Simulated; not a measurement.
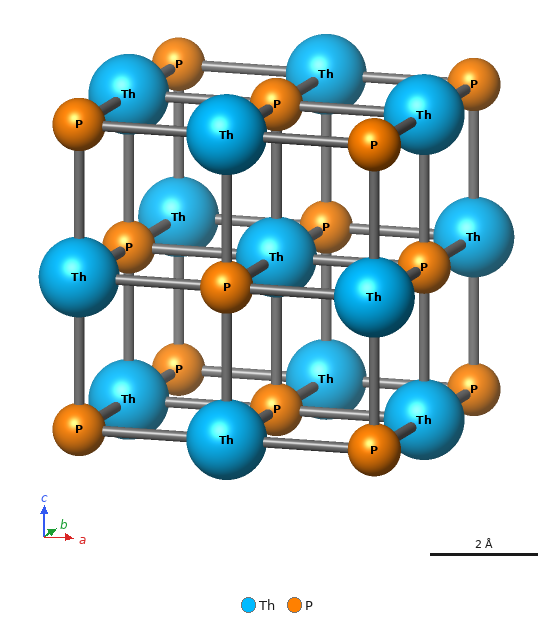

**Figure 1.** The structure (ball-and-stick view of the cell 4 times as large as that of the calculation, set on its symmetry axes, seen slightly off an axis).

**Run report: ThP, elastic-constant calculation (part 1 of 2)**

ThP (Fm-3m, 2 atoms in the cell), computed with DFT, PBEsol, all-electron LAPW, scalar-relativistic; elastic constants from stresses of strained cells, no spin polarisation.

The structure derives from an entry of the Crystallography Open Database.

## Input
```yaml
crystal:
  lattice:
    - [0.0, 2.912, 2.912]
    - [2.912, 0.0, 2.912]
    - [2.912, 2.912, 0.0]
  atoms:
    - { symbol: Th, position: [0.5, 0.5, 0.5] }
    - { symbol: P, position: [0.0, 0.0, 0.0] }
kpoints:
  mp_grid: { grid: [12, 12, 12] }
scf:
  occupations: { method: fermi_dirac, width: 0.1 }
hamiltonian:
  xc: pbesol
  pseudopotentials: { kind: all_electron, lapw: { basis_error: 0.001 } }
elastic:
  mode: relaxed_ion
  stencil: four_point
  amplitude: 0.003
```

Run as:
```bash
dft run input.yaml --threads 1 --pin off --max-ram 2560MiB --backend cpu --events-out ev --progress --plain --runs-dir out
```

## Output
```
LAPW: plane waves up to 6.784 Å⁻¹, error target 1.0e-3 eV per atom; small_component_spin mean_spin; P in spheres of 1.256 Å, 13 of its electrons in bands, Dirac shells []; Th in spheres of 1.569 Å, 30 of its electrons in bands, Dirac shells [] (how accurate: hamiltonian.pseudopotentials.lapw.basis_error, Limitations)
Engine: dft, x86_64-unknown-linux-gnu
Pseudopotentials: kind: all_electron
Pseudopotential: Th, LAPW, valence charge 30, lapw/all_electron/scalar/gaussian/Th, Koelling and Harmon's equation, gaussian nucleus
Pseudopotential: P, LAPW, valence charge 13, lapw/all_electron/scalar/gaussian/P, Koelling and Harmon's equation, gaussian nucleus
Functional definition: PBEsol
  exchange = pbesol_x
  correlation = pbesol_c
Crystal: 2 atoms, lattice volume = 49.386 Å³
Basis set: ecut = 175.35781200832156 eV, 259 PW (Γ), exchange–correlation at level 2
Bands: 26, of which v1, the nominal top of the filled ones, is band 22 counted from 1 (21 counted from 0)
Symmetry: 48 space group operations
Space group: Fm-3m (ITA 225), of the structure as read, at distance tolerance 3.7e-5 Å
k-points: 72 of 1728
Non-local potential: Th, projectors of the file, none
Non-local potential: P, projectors of the file, none
Initial density: superposition of atomic densities (chi_scale 0.1, normalization cell, long waves kept (reshape's long-wave potential 0.00 eV rms))
Initial wavefunctions: plane waves of lowest kinetic energy (no species holds an atomic orbital)
Functional: x = pbesol(κ = 0.804, μ = 0.12345679012345678), c = pbesol(β = 0.046)
iter 1 solved again at ethr=1.97e-3 eV; its pass at ethr=1.00e-1 eV (dr2=8.47e-1 eV) is discarded
SCF iter   1: F=—  HF=-728422.016714 eV  |F-HF|=—  |Δ(HF+E_count)|=         —  Δρ=2.83e-2  dr2=8.47e-1  ethr=1.97e-3  ⟨swp⟩=2.0  Hψ=12451  notcnv=0
preconditioner: auto → Kerker (q_TF=auto, 2.666 Å⁻¹)  [metal: Δε(μ)=0.115 eV  Ē_g=11.405 eV  σ=0.100 eV  W_gap=0.26  n_scr=14 (ndim 8)  ℏωp=20.5 eV  f_vac=0.000  D(μ)=1.05/eV (n_scr^D=8)]
SCF iter   2: F=—  HF=-728421.864028 eV  |F-HF|=—  |Δ(HF+E_count)|=   1.53e-1  Δρ=1.86e-2  dr2=3.74e-1  ethr=1.97e-3  ⟨swp⟩=2.0  Hψ=5765  notcnv=0
SCF iter   3: F=—  HF=-728421.787992 eV  |F-HF|=—  |Δ(HF+E_count)|=   7.60e-2  Δρ=6.01e-3  dr2=3.91e-2  ethr=8.70e-4  ⟨swp⟩=2.0  Hψ=5645  notcnv=0
iter 4 solved again at ethr=8.23e-6 eV; its pass at ethr=9.09e-5 eV (dr2=3.54e-3 eV) is discarded
SCF iter   4: F=—  HF=-728421.788890 eV  |F-HF|=—  |Δ(HF+E_count)|=         —  Δρ=1.73e-3  dr2=3.51e-3  ethr=8.23e-6  ⟨swp⟩=2.0  Hψ=9657  notcnv=0
the basis was enlarged: its passes take 113.7 KiB over the memory plan, 1 of 1 planned eigensolver slots
SCF iter   5: F=—  HF=-728421.783873 eV  |F-HF|=—  |Δ(HF+E_count)|=   5.02e-3  Δρ=6.82e-4  dr2=1.91e-4  ethr=8.16e-6  ⟨swp⟩=3.0  Hψ=5922  notcnv=0
SCF iter   6: F=—  HF=-728421.783834 eV  |F-HF|=—  |Δ(HF+E_count)|=   3.87e-5  Δρ=2.91e-4  dr2=6.33e-5  ethr=4.45e-7  ⟨swp⟩=3.0  Hψ=6011  notcnv=0
SCF iter   7: F=—  HF=-728421.783835 eV  |F-HF|=—  |Δ(HF+E_count)|=   1.01e-6  Δρ=8.69e-5  dr2=5.47e-6  ethr=1.47e-7  ⟨swp⟩=2.1  Hψ=5717  notcnv=0
SCF iter   8: F=—  HF=-728421.783834 eV  |F-HF|=—  |Δ(HF+E_count)|=   1.25e-6  Δρ=3.50e-5  dr2=1.09e-6  ethr=1.27e-8  ⟨swp⟩=2.0  Hψ=5710  notcnv=0
SCF iter   9: F=—  HF=-728421.783834 eV  |F-HF|=—  |Δ(HF+E_count)|=   8.09e-8  Δρ=1.45e-5  dr2=1.72e-7  ethr=2.53e-9  ⟨swp⟩=2.0  Hψ=5710  notcnv=0
SCF iter  10: F=—  HF=-728421.783834 eV  |F-HF|=—  |Δ(HF+E_count)|=   5.12e-9  Δρ=3.93e-6  dr2=1.50e-8  ethr=4.00e-10  ⟨swp⟩=2.0  Hψ=5710  notcnv=0
SCF iter  11: F=—  HF=-728421.783834 eV  |F-HF|=—  |Δ(HF+E_count)|=   2.91e-9  Δρ=8.62e-7  dr2=2.34e-10  ethr=3.48e-11  ⟨swp⟩=3.0  Hψ=5873  notcnv=0
SCF iter  12: F=—  HF=-728421.783834 eV  |F-HF|=—  |Δ(HF+E_count)|=  6.98e-10  Δρ=1.93e-7  dr2=2.85e-11  ethr=4.65e-12 (applied; sched 1.00e-12)  ⟨swp⟩=2.0  Hψ=5710  notcnv=0
SCF iter  13: F=—  HF=-728421.783834 eV  |F-HF|=—  |Δ(HF+E_count)|=  2.33e-10  Δρ=4.45e-8  dr2=9.28e-13  ethr=4.65e-12 (applied; sched 1.00e-12)  ⟨swp⟩=2.0  Hψ=5710  notcnv=0
SCF iter  14: F=—  HF=-728421.783834 eV  |F-HF|=—  |Δ(HF+E_count)|=  1.16e-10  Δρ=1.28e-8  dr2=1.36e-13  ethr=4.65e-12 (applied; sched 1.00e-12)  ⟨swp⟩=2.0  Hψ=5710  notcnv=0
SCF iter  15: F=-728421.783834 eV  HF=-728421.783834 eV  |F-HF|=3.49e-10  |Δ(HF+E_count)|=  3.49e-10  Δρ=6.13e-9  dr2=1.11e-14  ethr=4.65e-12 (applied; sched 1.00e-12)  ⟨swp⟩=2.0  Hψ=5710  notcnv=0
SCF 1 converged in 15 iterations: F = -728421.783834 eV  dr2 = 1.11e-14
Crystal: 2 atoms, lattice volume = 49.090 Å³
Basis set: ecut = 176.06276922088426 eV, 259 PW (Γ), exchange–correlation at level 2
Symmetry: 16 space group operations
k-points: 163 of 1728
Initial density: handed on by an earlier stage of this run
Initial wavefunctions: plane waves of lowest kinetic energy (no species holds an atomic orbital; no wavefunctions were taken with the density)
iter 1 solved again at ethr=1.10e-6 eV; its pass at ethr=1.00e-1 eV (dr2=4.74e-4 eV) is discarded
SCF iter   1: F=—  HF=-728421.784830 eV  |F-HF|=—  |Δ(HF+E_count)|=         —  Δρ=7.76e-4  dr2=4.88e-4  ethr=1.10e-6  ⟨swp⟩=4.2  Hψ=33694  notcnv=0
preconditioner: auto → Kerker (q_TF=auto, 2.669 Å⁻¹)  [metal: Δε(μ)=0.007 eV  Ē_g=11.267 eV  σ=0.100 eV  W_gap=0.02  n_scr=14 (ndim 8)  ℏωp=20.5 eV  f_vac=0.000  D(μ)=1.04/eV (n_scr^D=8)]
SCF iter   2: F=—  HF=-728421.784706 eV  |F-HF|=—  |Δ(HF+E_count)|=   1.25e-4  Δρ=5.03e-4  dr2=2.14e-4  ethr=1.10e-6  ⟨swp⟩=2.0  Hψ=12916  notcnv=0
iter 3 solved again at ethr=3.82e-8 eV; its pass at ethr=4.98e-7 eV (dr2=1.64e-5 eV) is discarded
SCF iter   3: F=—  HF=-728421.784629 eV  |F-HF|=—  |Δ(HF+E_count)|=   7.66e-5  Δρ=1.31e-4  dr2=1.64e-5  ethr=3.82e-8  ⟨swp⟩=2.0  Hψ=22071  notcnv=0
SCF iter   4: F=—  HF=-728421.784626 eV  |F-HF|=—  |Δ(HF+E_count)|=   3.56e-6  Δρ=3.77e-5  dr2=1.07e-6  ethr=3.81e-8  ⟨swp⟩=3.0  Hψ=13363  notcnv=0
SCF iter   5: F=—  HF=-728421.784624 eV  |F-HF|=—  |Δ(HF+E_count)|=   1.43e-6  Δρ=1.68e-5  dr2=1.83e-7  ethr=2.48e-9  ⟨swp⟩=3.0  Hψ=13661  notcnv=0
SCF iter   6: F=—  HF=-728421.784624 eV  |F-HF|=—  |Δ(HF+E_count)|=   4.07e-9  Δρ=6.53e-6  dr2=3.36e-8  ethr=4.27e-10  ⟨swp⟩=2.0  Hψ=12916  notcnv=0
SCF iter   7: F=—  HF=-728421.784624 eV  |F-HF|=—  |Δ(HF+E_count)|=  1.16e-10  Δρ=1.43e-6  dr2=1.67e-9  ethr=7.80e-11  ⟨swp⟩=2.0  Hψ=12918  notcnv=0
SCF iter   8: F=—  HF=-728421.784624 eV  |F-HF|=—  |Δ(HF+E_count)|=  6.98e-10  Δρ=6.39e-7  dr2=3.34e-10  ethr=4.65e-12 (applied; sched 3.88e-12)  ⟨swp⟩=2.0  Hψ=12916  notcnv=0
SCF iter   9: F=—  HF=-728421.784624 eV  |F-HF|=—  |Δ(HF+E_count)|=  2.33e-10  Δρ=2.18e-7  dr2=3.35e-11  ethr=4.65e-12 (applied; sched 1.00e-12)  ⟨swp⟩=2.0  Hψ=12916  notcnv=0
SCF iter  10: F=—  HF=-728421.784624 eV  |F-HF|=—  |Δ(HF+E_count)|=    0.00e0  Δρ=7.54e-8  dr2=2.14e-12  ethr=4.65e-12 (applied; sched 1.00e-12)  ⟨swp⟩=2.0  Hψ=12916  notcnv=0
SCF iter  11: F=—  HF=-728421.784624 eV  |F-HF|=—  |Δ(HF+E_count)|=  3.49e-10  Δρ=2.54e-8  dr2=2.88e-13  ethr=4.65e-12 (applied; sched 1.00e-12)  ⟨swp⟩=2.0  Hψ=12916  notcnv=0
SCF iter  12: F=-728421.784624 eV  HF=-728421.784624 eV  |F-HF|=1.05e-9  |Δ(HF+E_count)|=  8.15e-10  Δρ=7.91e-9  dr2=1.64e-14  ethr=4.65e-12 (applied; sched 1.00e-12)  ⟨swp⟩=2.0  Hψ=12916  notcnv=0
SCF 2 converged in 12 iterations: F = -728421.784624 eV  dr2 = 1.64e-14
Crystal: 2 atoms, lattice volume = 49.238 Å³
Basis set: ecut = 175.70940676595026 eV, 259 PW (Γ), exchange–correlation at level 2
iter 1 solved again at ethr=2.73e-7 eV; its pass at ethr=1.00e-1 eV (dr2=1.18e-4 eV) is discarded
SCF iter   1: F=—  HF=-728421.784684 eV  |F-HF|=—  |Δ(HF+E_count)|=         —  Δρ=3.86e-4  dr2=1.22e-4  ethr=2.73e-7  ⟨swp⟩=4.8  Hψ=35469  notcnv=0
preconditioner: auto → Kerker (q_TF=auto, 2.667 Å⁻¹)  [metal: Δε(μ)=0.018 eV  Ē_g=11.262 eV  σ=0.100 eV  W_gap=0.04  n_scr=14 (ndim 8)  ℏωp=20.5 eV  f_vac=0.000  D(μ)=1.04/eV (n_scr^D=8)]
SCF iter   2: F=—  HF=-728421.784653 eV  |F-HF|=—  |Δ(HF+E_count)|=   3.10e-5  Δρ=2.50e-4  dr2=5.34e-5  ethr=2.73e-7  ⟨swp⟩=2.0  Hψ=12916  notcnv=0
iter 3 solved again at ethr=9.44e-9 eV; its pass at ethr=1.24e-7 eV (dr2=4.06e-6 eV) is discarded
SCF iter   3: F=—  HF=-728421.784634 eV  |F-HF|=—  |Δ(HF+E_count)|=   1.93e-5  Δρ=6.51e-5  dr2=4.05e-6  ethr=9.44e-9  ⟨swp⟩=2.0  Hψ=22090  notcnv=0
SCF iter   4: F=—  HF=-728421.784633 eV  |F-HF|=—  |Δ(HF+E_count)|=   8.66e-7  Δρ=1.80e-5  dr2=2.41e-7  ethr=9.41e-9  ⟨swp⟩=3.0  Hψ=13396  notcnv=0
SCF iter   5: F=—  HF=-728421.784633 eV  |F-HF|=—  |Δ(HF+E_count)|=   2.72e-7  Δρ=8.22e-6  dr2=4.49e-8  ethr=5.61e-10  ⟨swp⟩=3.0  Hψ=13656  notcnv=0
SCF iter   6: F=—  HF=-728421.784633 eV  |F-HF|=—  |Δ(HF+E_count)|=   4.54e-9  Δρ=3.33e-6  dr2=8.56e-9  ethr=1.04e-10  ⟨swp⟩=2.0  Hψ=12917  notcnv=0
SCF iter   7: F=—  HF=-728421.784633 eV  |F-HF|=—  |Δ(HF+E_count)|=  3.49e-10  Δρ=7.89e-7  dr2=5.29e-10  ethr=1.99e-11  ⟨swp⟩=2.0  Hψ=12916  notcnv=0
SCF iter   8: F=—  HF=-728421.784633 eV  |F-HF|=—  |Δ(HF+E_count)|=  3.49e-10  Δρ=4.27e-7  dr2=1.36e-10  ethr=4.65e-12 (applied; sched 1.23e-12)  ⟨swp⟩=2.0  Hψ=12916  notcnv=0
SCF iter   9: F=—  HF=-728421.784633 eV  |F-HF|=—  |Δ(HF+E_count)|=   1.28e-9  Δρ=1.51e-7  dr2=1.80e-11  ethr=4.65e-12 (applied; sched 1.00e-12)  ⟨swp⟩=2.0  Hψ=12916  notcnv=0
SCF iter  10: F=—  HF=-728421.784633 eV  |F-HF|=—  |Δ(HF+E_count)|=   1.16e-9  Δρ=3.17e-8  dr2=4.78e-13  ethr=4.65e-12 (applied; sched 1.00e-12)  ⟨swp⟩=2.0  Hψ=12916  notcnv=0
SCF iter  11: F=-728421.784633 eV  HF=-728421.784633 eV  |F-HF|=0.00e0  |Δ(HF+E_count)|=  3.49e-10  Δρ=7.84e-9  dr2=2.66e-14  ethr=4.65e-12 (applied; sched 1.00e-12)  ⟨swp⟩=2.0  Hψ=12916  notcnv=0
SCF 3 converged in 11 iterations: F = -728421.784633 eV  dr2 = 2.66e-14
Crystal: 2 atoms, lattice volume = 49.534 Å³
Basis set: ecut = 175.00797084167266 eV, 259 PW (Γ), exchange–correlation at level 2
iter 1 solved again at ethr=2.92e-7 eV; its pass at ethr=1.00e-1 eV (dr2=1.25e-4 eV) is discarded
SCF iter   1: F=—  HF=-728421.782307 eV  |F-HF|=—  |Δ(HF+E_count)|=         —  Δρ=3.82e-4  dr2=1.21e-4  ethr=2.92e-7  ⟨swp⟩=4.8  Hψ=35226  notcnv=0
preconditioner: auto → Kerker (q_TF=auto, 2.665 Å⁻¹)  [metal: Δε(μ)=0.014 eV  Ē_g=11.256 eV  σ=0.100 eV  W_gap=0.03  n_scr=14 (ndim 8)  ℏωp=20.4 eV  f_vac=0.000  D(μ)=1.05/eV (n_scr^D=8)]
SCF iter   2: F=—  HF=-728421.782276 eV  |F-HF|=—  |Δ(HF+E_count)|=   3.07e-5  Δρ=2.48e-4  dr2=5.31e-5  ethr=2.81e-7  ⟨swp⟩=2.0  Hψ=12916  notcnv=0
iter 3 solved again at ethr=9.38e-9 eV; its pass at ethr=1.24e-7 eV (dr2=4.03e-6 eV) is discarded
SCF iter   3: F=—  HF=-728421.782257 eV  |F-HF|=—  |Δ(HF+E_count)|=   1.92e-5  Δρ=6.46e-5  dr2=4.02e-6  ethr=9.38e-9  ⟨swp⟩=2.0  Hψ=22102  notcnv=0
SCF iter   4: F=—  HF=-728421.782256 eV  |F-HF|=—  |Δ(HF+E_count)|=   8.31e-7  Δρ=1.75e-5  dr2=2.28e-7  ethr=9.36e-9  ⟨swp⟩=3.0  Hψ=13407  notcnv=0
SCF iter   5: F=—  HF=-728421.782256 eV  |F-HF|=—  |Δ(HF+E_count)|=   3.07e-7  Δρ=8.15e-6  dr2=4.39e-8  ethr=5.30e-10  ⟨swp⟩=3.0  Hψ=13662  notcnv=0
SCF iter   6: F=—  HF=-728421.782256 eV  |F-HF|=—  |Δ(HF+E_count)|=   1.16e-9  Δρ=3.33e-6  dr2=8.59e-9  ethr=1.02e-10  ⟨swp⟩=2.0  Hψ=12916  notcnv=0
SCF iter   7: F=—  HF=-728421.782256 eV  |F-HF|=—  |Δ(HF+E_count)|=  2.33e-10  Δρ=7.14e-7  dr2=4.34e-10  ethr=2.00e-11  ⟨swp⟩=2.0  Hψ=12917  notcnv=0
SCF iter   8: F=—  HF=-728421.782256 eV  |F-HF|=—  |Δ(HF+E_count)|=  9.31e-10  Δρ=3.57e-7  dr2=1.04e-10  ethr=4.65e-12 (applied; sched 1.01e-12)  ⟨swp⟩=2.0  Hψ=12916  notcnv=0
SCF iter   9: F=—  HF=-728421.782256 eV  |F-HF|=—  |Δ(HF+E_count)|=  8.15e-10  Δρ=1.42e-7  dr2=1.54e-11  ethr=4.65e-12 (applied; sched 1.00e-12)  ⟨swp⟩=2.0  Hψ=12916  notcnv=0
SCF iter  10: F=—  HF=-728421.782256 eV  |F-HF|=—  |Δ(HF+E_count)|=  1.16e-10  Δρ=3.64e-8  dr2=5.72e-13  ethr=4.65e-12 (applied; sched 1.00e-12)  ⟨swp⟩=2.0  Hψ=12916  notcnv=0
SCF iter  11: F=—  HF=-728421.782256 eV  |F-HF|=—  |Δ(HF+E_count)|=   1.05e-9  Δρ=1.79e-8  dr2=1.27e-13  ethr=4.65e-12 (applied; sched 1.00e-12)  ⟨swp⟩=2.0  Hψ=12916  notcnv=0
SCF iter  12: F=-728421.782256 eV  HF=-728421.782256 eV  |F-HF|=3.49e-10  |Δ(HF+E_count)|=  5.82e-10  Δρ=6.11e-9  dr2=9.75e-15  ethr=4.65e-12 (applied; sched 1.00e-12)  ⟨swp⟩=2.0  Hψ=12916  notcnv=0
SCF 4 converged in 12 iterations: F = -728421.782256 eV  dr2 = 9.75e-15
Crystal: 2 atoms, lattice volume = 49.682 Å³
Basis set: ecut = 174.65986931399885 eV, 259 PW (Γ), exchange–correlation at level 2
iter 1 solved again at ethr=1.13e-6 eV; its pass at ethr=1.00e-1 eV (dr2=4.85e-4 eV) is discarded
SCF iter   1: F=—  HF=-728421.780130 eV  |F-HF|=—  |Δ(HF+E_count)|=         —  Δρ=7.60e-4  dr2=4.81e-4  ethr=1.13e-6  ⟨swp⟩=4.2  Hψ=33629  notcnv=0
preconditioner: auto → Kerker (q_TF=auto, 2.663 Å⁻¹)  [metal: Δε(μ)=0.028 eV  Ē_g=11.252 eV  σ=0.100 eV  W_gap=0.07  n_scr=14 (ndim 8)  ℏωp=20.4 eV  f_vac=0.000  D(μ)=1.05/eV (n_scr^D=8)]
SCF iter   2: F=—  HF=-728421.780008 eV  |F-HF|=—  |Δ(HF+E_count)|=   1.22e-4  Δρ=4.94e-4  dr2=2.12e-4  ethr=1.12e-6  ⟨swp⟩=2.0  Hψ=12916  notcnv=0
iter 3 solved again at ethr=3.71e-8 eV; its pass at ethr=4.93e-7 eV (dr2=1.60e-5 eV) is discarded
SCF iter   3: F=—  HF=-728421.779932 eV  |F-HF|=—  |Δ(HF+E_count)|=   7.60e-5  Δρ=1.28e-4  dr2=1.59e-5  ethr=3.71e-8  ⟨swp⟩=2.0  Hψ=22113  notcnv=0
SCF iter   4: F=—  HF=-728421.779928 eV  |F-HF|=—  |Δ(HF+E_count)|=   3.72e-6  Δρ=3.28e-5  dr2=7.82e-7  ethr=3.70e-8  ⟨swp⟩=3.0  Hψ=13434  notcnv=0
SCF iter   5: F=—  HF=-728421.779928 eV  |F-HF|=—  |Δ(HF+E_count)|=   8.04e-7  Δρ=1.58e-5  dr2=1.70e-7  ethr=1.82e-9  ⟨swp⟩=3.0  Hψ=13659  notcnv=0
SCF iter   6: F=—  HF=-728421.779928 eV  |F-HF|=—  |Δ(HF+E_count)|=   1.22e-8  Δρ=6.85e-6  dr2=3.53e-8  ethr=3.95e-10  ⟨swp⟩=2.0  Hψ=12921  notcnv=0
SCF iter   7: F=—  HF=-728421.779928 eV  |F-HF|=—  |Δ(HF+E_count)|=   1.05e-9  Δρ=1.61e-6  dr2=2.30e-9  ethr=8.22e-11  ⟨swp⟩=2.0  Hψ=12916  notcnv=0
SCF iter   8: F=—  HF=-728421.779928 eV  |F-HF|=—  |Δ(HF+E_count)|=   2.10e-9  Δρ=8.94e-7  dr2=6.03e-10  ethr=5.34e-12  ⟨swp⟩=2.0  Hψ=12916  notcnv=0
SCF iter   9: F=—  HF=-728421.779928 eV  |F-HF|=—  |Δ(HF+E_count)|=  3.49e-10  Δρ=3.26e-7  dr2=8.66e-11  ethr=4.65e-12 (applied; sched 1.40e-12)  ⟨swp⟩=2.0  Hψ=12916  notcnv=0
SCF iter  10: F=—  HF=-728421.779928 eV  |F-HF|=—  |Δ(HF+E_count)|=   1.16e-9  Δρ=6.45e-8  dr2=2.27e-12  ethr=4.65e-12 (applied; sched 1.00e-12)  ⟨swp⟩=2.0  Hψ=12916  notcnv=0
SCF iter  11: F=—  HF=-728421.779928 eV  |F-HF|=—  |Δ(HF+E_count)|=  5.82e-10  Δρ=2.85e-8  dr2=3.62e-13  ethr=4.65e-12 (applied; sched 1.00e-12)  ⟨swp⟩=2.0  Hψ=12916  notcnv=0
SCF iter  12: F=-728421.779928 eV  HF=-728421.779928 eV  |F-HF|=6.98e-10  |Δ(HF+E_count)|=  2.33e-10  Δρ=8.19e-9  dr2=2.22e-14  ethr=4.65e-12 (applied; sched 1.00e-12)  ⟨swp⟩=2.0  Hψ=12916  notcnv=0
SCF 5 converged in 12 iterations: F = -728421.779928 eV  dr2 = 2.22e-14
Basis set: ecut = 175.35886416308475 eV, 259 PW (Γ), exchange–correlation at level 2
Symmetry: 8 space group operations
k-points: 280 of 1728
iter 1 solved again at ethr=2.17e-8 eV; its pass at ethr=1.00e-1 eV (dr2=9.34e-6 eV) is discarded
```

The PBEsol elastic-constant run behind this (2 atoms in its input) took 3.8 min of wall time on one thread of Intel Xeon Platinum 8488C (Sapphire Rapids), with a peak memory of 0.75 GiB. The host was shared, and the program was a development build.
